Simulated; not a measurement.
# P_O (0) in a 80-atom cell of Al2O3 (R-3c)

Wanted: the geometry of P_O at charge 0 in Al2O3 (R-3c), and the states that it brings. We take a cell of 80 host atoms with 1 O taken out and 1 P put in.

Calculated with an electronic-structure code; plane-wave PAW DFT, PBEsol; relaxation and single points of a defect supercell.

### 1. The starting structure

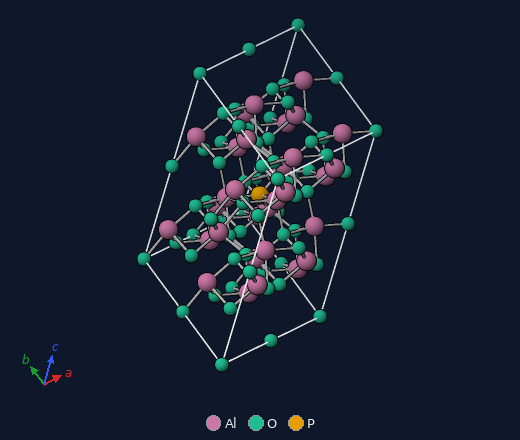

The cell as given, from a free direction (aluminium pink, oxygen teal, phosphorus orange). Bonds to atoms that aren't drawn are left out. Some periodic images of atoms are drawn too.

The cell holds 80 atoms: 32 Al, 47 O and 1 P. Cell: a = 10.280 Å, b = 10.280 Å, c = 10.280 Å, α = 55.3°, β = 55.3°, γ = 55.3°. It derives from Al2O3 (space group R-3c). Nearest the centre at fractional (0.625, 0.278, 0.472): P49 at 0.00 Å, Al2 at 1.86 Å, Al41 at 1.86 Å, Al53 at 1.97 Å, Al54 at 1.97 Å, O80 at 2.53 Å, O16 at 2.53 Å, O18 at 2.62 Å.

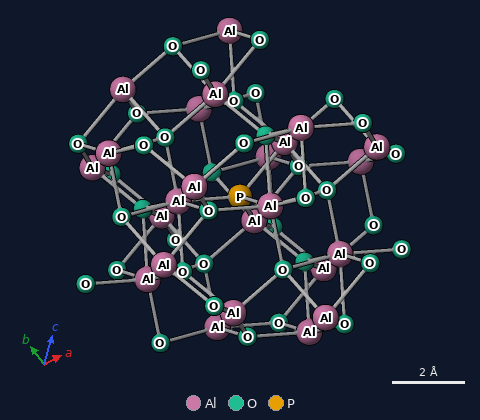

The atoms within 5 Å of the centre.

Structure file:

```xyz
80
Lattice="4.7739 2.7562 8.6765 -4.7739 2.7562 8.6765 0.0000 -5.5124 8.6765" Properties=species:S:1:pos:R:3 pbc="T T T"
Al    0.0000    0.0000    8.4326
Al    0.0000    0.0000   11.0896
Al    0.0000    0.0000    1.9252
Al    0.0000    0.0000    4.5822
O     0.9268   -1.3781    5.4228
O     1.6569    0.1136    7.5920
O    -1.6569   -0.1136    5.4228
O     0.7301    1.4917    5.4228
O    -0.7301   -1.4917    7.5920
O    -0.9268    1.3781    7.5920
Al    0.0000   -2.7562   12.7708
Al    0.0000   -2.7562   15.4279
Al    0.0000   -2.7562    6.2634
Al    0.0000   -2.7562    8.9205
O     0.9268   -4.1343    9.7611
O     1.6569   -2.6426   11.9302
O    -1.6569   -2.8698    9.7611
O     0.7301   -1.2645    9.7611
O    -0.7301   -4.2479   11.9302
O    -0.9268   -1.3781   11.9302
Al   -2.3869    1.3781   12.7708
Al   -2.3869    1.3781   15.4279
Al   -2.3869    1.3781    6.2634
Al   -2.3869    1.3781    8.9205
O    -1.4601    0.0000    9.7611
O    -0.7301    1.4917   11.9302
O    -4.0438    1.2645    9.7611
O    -1.6569    2.8698    9.7611
O    -3.1170   -0.1136   11.9302
O    -3.3137    2.7562   11.9302
Al   -2.3869   -1.3781   17.1091
Al   -2.3869   -1.3781   19.7662
Al   -2.3869   -1.3781   10.6017
Al   -2.3869   -1.3781   13.2588
O    -1.4601   -2.7562   14.0994
O    -0.7301   -1.2645   16.2685
O    -4.0438   -1.4917   14.0994
O    -1.6569    0.1136   14.0994
O    -3.1170   -2.8698   16.2685
O    -3.3137    0.0000   16.2685
Al    2.3869    1.3781   12.7708
Al    2.3869    1.3781   15.4279
Al    2.3869    1.3781    6.2634
Al    2.3869    1.3781    8.9205
O     3.3137    0.0000    9.7611
O     4.0438    1.4917   11.9302
O     0.7301    1.2645    9.7611
O     3.1170    2.8698    9.7611
P     1.6569   -0.1136   11.9302
O     1.4601    2.7562   11.9302
Al    2.3869   -1.3781   17.1091
Al    2.3869   -1.3781   19.7662
Al    2.3869   -1.3781   10.6017
Al    2.3869   -1.3781   13.2588
O     3.3137   -2.7562   14.0994
O     4.0438   -1.2645   16.2685
O     0.7301   -1.4917   14.0994
O     3.1170    0.1136   14.0994
O     1.6569   -2.8698   16.2685
O     1.4601    0.0000   16.2685
Al    0.0000    2.7562   17.1091
Al    0.0000    2.7562   19.7662
Al    0.0000    2.7562   10.6017
Al    0.0000    2.7562   13.2588
O     0.9268    1.3781   14.0994
O     1.6569    2.8698   16.2685
O    -1.6569    2.6426   14.0994
O     0.7301    4.2479   14.0994
O    -0.7301    1.2645   16.2685
O    -0.9268    4.1343   16.2685
Al    0.0000    0.0000   21.4474
Al    0.0000    0.0000   24.1045
Al    0.0000    0.0000   14.9400
Al    0.0000    0.0000   17.5970
O     0.9268   -1.3781   18.4376
O     1.6569    0.1136   20.6068
O    -1.6569   -0.1136   18.4376
O     0.7301    1.4917   18.4376
O    -0.7301   -1.4917   20.6068
O    -0.9268    1.3781   20.6068
```

Screening for the image-charge correction: ε∞ = (3.30, 3.30, 3.26), ε0 = (9.72, 9.72, 11.81), computed on the host (DFPT, PBEsol).

The cell's shortest repeat is 9.5 Å.

The run is spin-polarised, with the moment locked to 1 μB.

### 2. Geometry, PBEsol

The atoms start from small random displacements, which break the site symmetry. Forces are taken at one point at (¼, ¼, ¼). The electron count is odd, so at least one spin is unpaired; this run locks the moment at 1 μB.

Input file q0_M1.relax/input.yaml:

```yaml
crystal:
  lattice:
    - [2.38693371, 1.37809682, 4.33826903]
    - [-2.38693371, 1.37809682, 4.33826903]
    - [0.0, -2.75619364, 4.33826903]
  atoms:
    - { symbol: Al, position: [0.64792089, 0.64792089, 0.64792089] }
    - { symbol: Al, position: [0.85207911, 0.85207911, 0.85207911] }
    - { symbol: Al, position: [0.14792089, 0.14792089, 0.14792089] }
    - { symbol: Al, position: [0.35207911, 0.35207911, 0.35207911] }
    - { symbol: O, position: [0.44414023, 0.05585977, 0.75] }
    - { symbol: O, position: [0.94414023, 0.25, 0.55585977] }
    - { symbol: O, position: [0.05585977, 0.75, 0.44414023] }
    - { symbol: O, position: [0.75, 0.44414023, 0.05585977] }
    - { symbol: O, position: [0.25, 0.55585977, 0.94414023] }
    - { symbol: O, position: [0.55585977, 0.94414023, 0.25] }
  supercell: [2, 2, 2]
  defects: [{ substitution: { at: 48, symbol: P } }]
basis:
  ecutwfc: 420
  xc_grid: 2
hamiltonian:
  xc: pbesol
kpoints:
  mp_grid: { grid: [1, 1, 1], shift: [0.25, 0.25, 0.25] }
magnetization:
  spin_polarized: true
  initial_magnetization: 1
  spin_locking: { lock_magnetization: hard }
scf:
  occupations: { method: fixed }
  max_iter: 100
output:
  forces: true
  charged_corrections: { epsilon: [3.3, 3.3, 3.26], static_epsilon: [9.72, 9.72, 11.81] }
relax:
  f_tol: 0.03
  max_steps: 80
  random_displacement: { seed: 5042 }
checkpoint:
  write: "../q0_M1.relax.run"
  compress: false
  write_wavefunctions: true
  write_every: 100000
```

Started as:

```console
> dft run input.yaml --threads 2 --pin off --max-ram 3768MiB --backend cpu --events-out ev --progress --plain --runs-dir out
```

Numbers of over 12 decimals in the logs are rounded to 6 here.

What it wrote:

```text
[... repeated set-up lines and file paths are left out, and long positions are rounded to six places ...]
Engine: dft, aarch64-unknown-linux-gnu
Pseudopotentials: kind: paw
Pseudopotential: Al, paw, valence charge 3, recommended cutoff 420 eV (normal), Al.paw
Pseudopotential: O, paw, valence charge 6, recommended cutoff 420 eV (normal), O.paw
Pseudopotential: P, paw, valence charge 5, recommended cutoff 420 eV (normal), P.paw
Functional definition: PBEsol
  exchange = pbesol_x
  correlation = pbesol_c
Crystal: 80 atoms, lattice volume = 684.980 Å³
Basis set: ecut = 420 eV, 13367 PW (Γ), exchange–correlation on 144×144×144 points (8 copies of the dense FFT grid, shifted against one another)
Bands: 272, of which v1, the nominal top of the filled ones, is band 192 counted from 1 (191 counted from 0)
Symmetry: 1 space group operations
k-points: 1
Non-local potential: Al, projectors of the file, l = 0: 2, l = 1: 2, l = 2: 1
Non-local potential: O, projectors of the file, l = 0: 2, l = 1: 2, l = 2: 1
Non-local potential: P, projectors of the file, l = 0: 2, l = 1: 2, l = 2: 2
PAW form: soft (Blöchl's): semilocal exchange-correlation on the pseudo side does not see the compensation charge
PAW frozen core: Al, regenerated for the run's functional, and the local potential with it (the file was generated under x = pbe(κ = 0.804, μ = 0.219515), c = pbe(β = 0.066725))
PAW frozen core: O, regenerated for the run's functional, and the local potential with it (the file was generated under x = pbe(κ = 0.804, μ = 0.219515), c = pbe(β = 0.066725))
PAW frozen core: P, regenerated for the run's functional, and the local potential with it (the file was generated under x = pbe(κ = 0.804, μ = 0.219515), c = pbe(β = 0.066725))
PAW one-centre angular grid: Al, 110 points (default); XC on 64 Gauss nodes
PAW one-centre angular grid: O, 110 points (default); XC on 64 Gauss nodes
PAW one-centre angular grid: P, 110 points (default); XC on 64 Gauss nodes
Initial density: superposition of atomic densities (chi_scale 0.1, normalization cell, long waves kept (reshape's long-wave potential 0.45 eV rms))
Starting moments: Σ|m| = 1 μB on 80 of 80 sites
Initial wavefunctions: pseudopotential atomic-orbital guess
Functional: x = pbesol(κ = 0.804, μ = 0.123457), c = pbesol(β = 0.046)
SCF iter   1: F=—  HF=-44023.330328 eV  |F-HF|=—  |Δ(HF+E_count)|=         —  Δρ=5.78e-2 (↑5.71e-2 ↓5.78e-2)  dr2=1.01e2  dr2_m=3.74e-1  M=1.000 μB ∫|m|=1.012 μB  β_m=0.30  ethr=3.10e-3  ⟨swp⟩=6.0  Hψ=1696  notcnv=0  defer=154
preconditioner: auto → Resta (q_TF=auto, 2.476 Å⁻¹)  ε∞=3.4  [insulator: Δε(μ)=0.138 eV  Ē_g=17.944 eV  n_scr=174 (ndim 8)  ℏωp=27.8 eV  f_vac=0.000  ε∞_Penn≈3.4]
spin=Collinear: Resta preconditioning applied to the charge; magnetization (m = ρ↑ − ρ↓) channel mixes plain (no charge-response kernel on spin).
SCF iter   2: F=—  HF=-44001.282641 eV  |F-HF|=—  |Δ(HF+E_count)|=    2.20e1  Δρ=2.99e-2 (↑2.98e-2 ↓2.99e-2)  dr2=2.85e1  dr2_m=8.49e-2  M=1.000 μB ∫|m|=1.037 μB  β_m=0.44  ethr=3.10e-3  ⟨swp⟩=3.0  Hψ=927  notcnv=0  defer=156
SCF iter   3: F=—  HF=-43993.660725 eV  |F-HF|=—  |Δ(HF+E_count)|=    7.62e0  Δρ=1.48e-2 (↑1.43e-2 ↓1.48e-2)  dr2=3.39e0  dr2_m=5.89e-2  M=1.000 μB ∫|m|=1.063 μB  β_m=0.49  ethr=3.10e-3  ⟨swp⟩=3.0  Hψ=875  notcnv=0  defer=157
SCF iter   4: F=—  HF=-43993.012729 eV  |F-HF|=—  |Δ(HF+E_count)|=   6.48e-1  Δρ=6.49e-3 (↑6.29e-3 ↓6.49e-3)  dr2=5.94e-1  dr2_m=1.72e-2  M=1.000 μB ∫|m|=1.071 μB  β_m=0.59  ethr=8.86e-4  ⟨swp⟩=2.0  Hψ=858  notcnv=0  defer=157
SCF iter   5: F=—  HF=-43992.962920 eV  |F-HF|=—  |Δ(HF+E_count)|=   4.98e-2  Δρ=1.25e-3 (↑1.22e-3 ↓1.25e-3)  dr2=2.53e-2  dr2_m=7.91e-4  M=1.000 μB ∫|m|=1.074 μB  β_m=0.65  ethr=1.55e-4  ⟨swp⟩=2.5  Hψ=692  notcnv=0  defer=157
SCF iter   6: F=—  HF=-43992.968335 eV  |F-HF|=—  |Δ(HF+E_count)|=   5.42e-3  Δρ=5.15e-4 (↑4.74e-4 ↓5.15e-4)  dr2=4.64e-3  dr2_m=8.74e-5  M=1.000 μB ∫|m|=1.073 μB  β_m=0.62  ethr=6.60e-6  ⟨swp⟩=2.5  Hψ=795  notcnv=0  defer=157
SCF iter   7: F=—  HF=-43992.969061 eV  |F-HF|=—  |Δ(HF+E_count)|=   7.26e-4  Δρ=1.77e-4 (↑1.71e-4 ↓1.77e-4)  dr2=5.65e-4  dr2_m=1.36e-5  M=1.000 μB ∫|m|=1.073 μB  β_m=0.74  ethr=1.21e-6  ⟨swp⟩=2.0  Hψ=775  notcnv=0  defer=157
SCF iter   8: F=—  HF=-43992.969443 eV  |F-HF|=—  |Δ(HF+E_count)|=   3.82e-4  Δρ=6.31e-5 (↑5.78e-5 ↓6.31e-5)  dr2=8.36e-5  dr2_m=6.34e-7  M=1.000 μB ∫|m|=1.073 μB  β_m=0.71  ethr=1.48e-7  ⟨swp⟩=2.0  Hψ=711  notcnv=0  defer=157
SCF iter   9: F=—  HF=-43992.969454 eV  |F-HF|=—  |Δ(HF+E_count)|=   1.12e-5  Δρ=2.13e-5 (↑1.95e-5 ↓2.13e-5)  dr2=1.04e-5  dr2_m=1.27e-7  M=1.000 μB ∫|m|=1.073 μB  β_m=0.75  ethr=5.87e-9  ⟨swp⟩=4.0  Hψ=1378  notcnv=0
SCF iter  10: F=-43992.969456 eV  HF=-43992.969456 eV  |F-HF|=1.18e-7  |Δ(HF+E_count)|=   1.54e-6  Δρ=5.18e-6 (↑5.18e-6 ↓5.12e-6)  dr2=6.22e-7  dr2_m=6.20e-9  M=1.000 μB ∫|m|=1.073 μB  ethr=2.72e-9  ⟨swp⟩=3.0  Hψ=1187  notcnv=0
SCF 1 converged in 10 iterations: F = -43992.969456 eV  dr2 = 6.22e-7
  greatest PAW one-centre occupation: 0.863 electrons in one spin orbital (limit 2), on the O atom at site 15 (counted from 0), in its partial waves of l = 0
relax step   1: F+E_penalty+E_count = -43992.96945591 eV  Δ(F+E_penalty+E_count) = +0.000e0 eV  max|allowed force component| = 1.221e1 eV/Å  Δτ_max = 0.0000 Å  (10 SCF iters, dr2 threshold 2.25e-5 eV, accepted)
[... the SCF cycles and remarks between the steps are left out from here to the last step ...]
relax step   2: F+E_penalty+E_count = -43998.91377406 eV  Δ(F+E_penalty+E_count) = -5.944e0 eV  max|allowed force component| = 4.188e0 eV/Å  Δτ_max = 0.1975 Å  (6 SCF iters, dr2 threshold 1.00e-4 eV, accepted)
relax step   3: F+E_penalty+E_count = -44001.49286225 eV  Δ(F+E_penalty+E_count) = -2.579e0 eV  max|allowed force component| = 3.383e-1 eV/Å  Δτ_max = 0.1897 Å  (6 SCF iters, dr2 threshold 1.00e-4 eV, accepted)
relax step   4: F+E_penalty+E_count = -44001.54656791 eV  Δ(F+E_penalty+E_count) = -5.371e-2 eV  max|allowed force component| = 9.628e-2 eV/Å  Δτ_max = 0.0283 Å  (6 SCF iters, dr2 threshold 7.15e-6 eV, accepted)
SCF iter   1: F=—  HF=-44001.548639 eV  |F-HF|=—  |Δ(HF+E_count)|=         —  Δρ=2.24e-4 (↑1.96e-4 ↓2.24e-4)  dr2=1.19e-3  dr2_m=2.47e-5  M=1.000 μB ∫|m|=1.078 μB  β_m=0.30  ethr=4.06e-6  ⟨swp⟩=5.0  Hψ=1063  notcnv=0  defer=157
SCF iter   2: F=—  HF=-44001.548448 eV  |F-HF|=—  |Δ(HF+E_count)|=   1.91e-4  Δρ=1.59e-4 (↑1.40e-4 ↓1.59e-4)  dr2=5.92e-4  dr2_m=1.30e-5  M=1.000 μB ∫|m|=1.078 μB  β_m=0.65  ethr=3.11e-7  ⟨swp⟩=1.0  Hψ=560  notcnv=0  defer=157
SCF iter   3: F=—  HF=-44001.548287 eV  |F-HF|=—  |Δ(HF+E_count)|=   1.62e-4  Δρ=3.12e-5 (↑2.79e-5 ↓3.12e-5)  dr2=1.64e-5  dr2_m=3.25e-7  M=1.000 μB ∫|m|=1.078 μB  β_m=0.63  ethr=1.55e-7  ⟨swp⟩=2.0  Hψ=684  notcnv=0  defer=154
SCF iter   4: F=—  HF=-44001.548770 eV  |F-HF|=—  |Δ(HF+E_count)|=   4.83e-4  Δρ=1.07e-5 (↑1.07e-5 ↓1.06e-5)  dr2=2.02e-6  dr2_m=5.95e-8  M=1.000 μB ∫|m|=1.078 μB  β_m=0.75  ethr=4.29e-9  ⟨swp⟩=2.0  Hψ=740  notcnv=0  defer=149
SCF iter   5: F=—  HF=-44001.548770 eV  |F-HF|=—  |Δ(HF+E_count)|=   1.57e-7  Δρ=2.98e-6 (↑2.57e-6 ↓2.98e-6)  dr2=1.53e-7  dr2_m=4.34e-9  M=1.000 μB ∫|m|=1.078 μB  β_m=0.74  ethr=5.29e-10  ⟨swp⟩=2.0  Hψ=712  notcnv=0  defer=149
SCF iter   6: F=-44001.548770 eV  HF=-44001.548770 eV  |F-HF|=1.40e-8  |Δ(HF+E_count)|=   1.27e-8  Δρ=1.20e-6 (↑1.20e-6 ↓1.20e-6)  dr2=2.54e-8  dr2_m=3.62e-10  M=1.000 μB ∫|m|=1.078 μB  ethr=2.61e-11  ⟨swp⟩=3.5  Hψ=1283  notcnv=0
SCF 5 converged in 6 iterations: F = -44001.548770 eV  dr2 = 2.54e-8
relax step   5: F+E_penalty+E_count = -44001.54876985 eV  Δ(F+E_penalty+E_count) = -2.202e-3 eV  max|allowed force component| = 1.485e-2 eV/Å  Δτ_max = 0.0054 Å  (6 SCF iters, accepted)
NSCF: frozen V_eff on 1 k-points
the band table was solved once a step of the walk had ended and its energy, with any forces and stress, was formed, with the checks that follow a solve (2867 applications of the Hamiltonian). They found nothing against the state; [...]
SCF converged after 6 iterations
Stability checked in part: among states of this total moment the steps that led to this state did not find it unstable. No probe was made; neither looks for a lower state of another moment (fixed_total_moment; see scf.lower_state_search)
Magnetization: 1.0000 μB (192.0000 up, 191.0000 down)
Absolute magnetization: 1.0815 μB (∫|ρ↑−ρ↓|, with the PAW one-centre terms)
Spin contamination: 0.0026 ħ² per cell (⟨S²⟩ above its minimum at these occupations)
Per-site moments (μB) at R_I (Å): [(5.257478121839806e-5, 0.756558), (-0.000852224, 0.736148), (-8.417185316645925e-6, 0.765353), [... 77 left out ...]
Free energy (F): -44001.548770 eV
Harris-Foulkes:  -44001.548770 eV  (|F-HF|=1.40e-8)
Internal energy: -44001.548770 eV  (E = F + TS)
E sigma→0 (E₀):  -44001.548770 eV
Fermi energy:    9.915224 (↑ 9.915224, ↓ 9.805682) eV
--- Per-component energies (eV) ---
  E_band       = 538.214724
  E_kinetic    = 9348.378210
  E_local      = -15636.163744  (includes V_loc(G=0)·N_el)
  E_nonlocal   = 2607.679990
  E_hartree    = 5788.593268
  E_xc         = -4843.094656
  E_vxc        = -5518.306728  (∫ρ·V_xc dr)
  E_paw        = -22300.487589  (= ΣΔE_a)
  E_vpaw       = -1840.675291  (= ΣTr[D̂ρ^β])
  E_aug_tail   = 0.118809  (compensation charges beyond the density's cutoff)
  E_ewald      = -18968.890135
  E_core_change = 2.317077  (= ΣΔE_core)
  E_smearing   = -0.000000  (= −TS)
  E_closure    = -0.000000  (closes the sum)
  Σ components = -44001.548770   (vs F -44001.548770, Δ=0.00e0)
--- Forces (eV/Å), atoms counted from 1 ---
  atom   1  Al     0.00127864    -0.00046591    -0.00597813
  atom   2  Al     0.00232889     0.00454042     0.01059037
  [... 13 atoms left out ...]
  atom  16  O     -0.00418997    -0.00689645    -0.00316637
  [... 1 atom left out ...]
  atom  18  O     -0.00181869    -0.00020068     0.00094348
  [... 22 atoms left out ...]
  atom  41  Al     0.00089375     0.00473724    -0.01484535
  [... 7 atoms left out ...]
  atom  49  P     -0.00727042     0.01068380     0.00173650
  [... 3 atoms left out ...]
  atom  53  Al     0.00479485    -0.00029850    -0.00009272
  atom  54  Al     0.00073450    -0.00197990    -0.00159754
  [... 2 atoms left out ...]
  atom  57  O      0.00083624    -0.00569845     0.00082171
  atom  58  O      0.00034086     0.00350398    -0.00141284
  [... 21 atoms left out ...]
  atom  80  O      0.00752236     0.00212755     0.00304315
  max |Σ_I F_I| component: 6.24e-6 eV/Å
--- Band table (eV) ---
  k-point 0 ↑: bands = ["-11.4336", "-10.9205", "-10.5385", "-10.4936", [... 264 left out ...] "20.6173", "20.6571", "20.7594", "20.7959"]
  k-point 0 ↓: bands = ["-11.4279", "-10.9150", "-10.5346", "-10.4910", [... 264 left out ...] "20.6313", "20.6687", "20.7685", "20.8098"]
--- Relaxed structure (5 steps of the walk, 5 accepted, 0 SCFs on fresh bases) ---
  F+E_penalty+E_count = -44001.54876985 eV   max|allowed force component| = 1.485e-2 eV/Å
  atoms:
    - { symbol: Al, position: [0.322070, 0.319589, 0.323865] }
    - { symbol: Al, position: [0.390316, 0.454894, 0.418141] }
    [... 13 atoms left out ...]
    - { symbol: O, position: [0.467119, 0.116591, 0.788531] }
    [... 1 atom left out ...]
    - { symbol: O, position: [0.364120, 0.220589, 0.529480] }
    [... 22 atoms left out ...]
    - { symbol: Al, position: [0.859286, 0.331685, 0.295066] }
    [... 7 atoms left out ...]
    - { symbol: P, position: [0.624826, 0.296323, 0.453386] }
    [... 3 atoms left out ...]
    - { symbol: Al, position: [0.558436, 0.066696, 0.588229] }
    - { symbol: Al, position: [0.691185, 0.161576, 0.683089] }
    [... 2 atoms left out ...]
    - { symbol: O, position: [0.531475, 0.370375, 0.721330] }
    - { symbol: O, position: [0.885524, 0.220325, 0.529204] }
    [... 21 atoms left out ...]
    - { symbol: O, position: [0.782520, 0.961248, 0.633233] }
```

Wall time 3 min (2 threads of Arm Neoverse V2, shared host); peak memory 2.3 GiB.

The steps of the relaxation:

```
step  energy less that of the first step (eV)  largest force component (eV/Å)
   1                                   0.0000                         12.2138
   2                                  -5.9443                          4.1882
   3                                  -8.5234                          0.3383
   4                                  -8.5771                          0.0963
   5                                  -8.5793                          0.0148
```

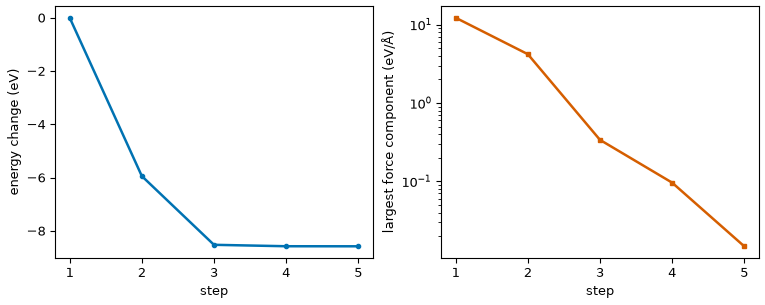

Energy and largest force along the relaxation.

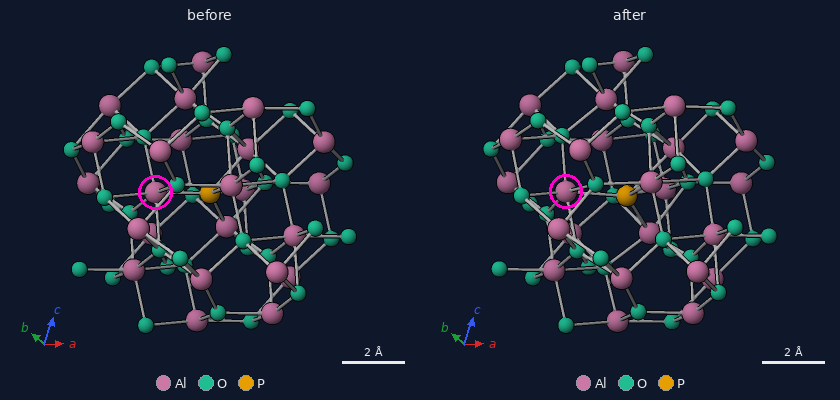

Before and after: the atoms that start within 5 Å of the centre. Al2, which moves most, is ringed if it is among them.

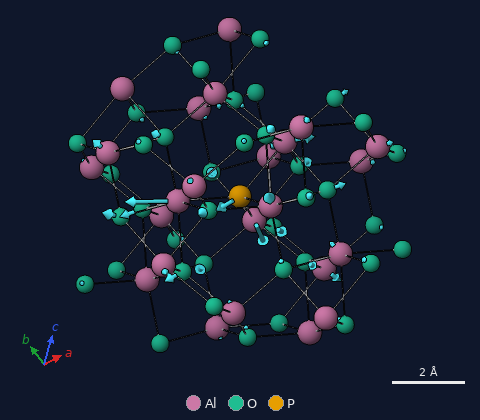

Displacements in the relaxation from the typed sites near the centre, exaggerated, the mean shift taken out; the longest in the cell stands for 0.33 Å.

The atoms that moved most (Å, from the sites as typed, ahead of the random displacement, the mean shift of all atoms taken out):

```
atom      dx      dy      dz  length
 Al2  -0.309   0.027  -0.125   0.334
Al41   0.131   0.280   0.126   0.334
 P49  -0.089   0.155  -0.001   0.179
Al53  -0.040  -0.139  -0.071   0.161
Al54   0.141  -0.035   0.070   0.161
  O7   0.090   0.074   0.059   0.130
 O25  -0.109  -0.041  -0.059   0.130
 O26  -0.096   0.064  -0.043   0.123
```

The largest force component ends at 0.0148 eV/Å, within the tolerance of 0.03 eV/Å. The energy fell by 8.58 eV, counted from the randomly displaced start.

Neighbours of P49 at the end:

```
atom  distance (Å)
Al41         2.110
 Al2         2.110
Al53         2.235
Al54         2.235
 O47         2.729
 O65         2.731
 O45         2.762
 O57         2.763
 O18         2.774
 O58         2.775
 O80         2.779
 O16         2.780
```

(Continued in part 2 of 2.)

[Logs are printed without paths, hosts, clocks, repeated set-up lines and the standing remarks that a program may print on its own settings, such as how far it seeks lower states.]

[Hosts, paths, dates, database ids (printed as entryN), source tags and the programs' standing remarks are cut or masked in the printed files.]

[A defect's name tells the site on which it was built; relaxed atoms can leave that site.]

[For some hosts the program warned that the k-mesh of the response run may be too coarse for force constants and the static dielectric constant; such warnings are not shown here.]
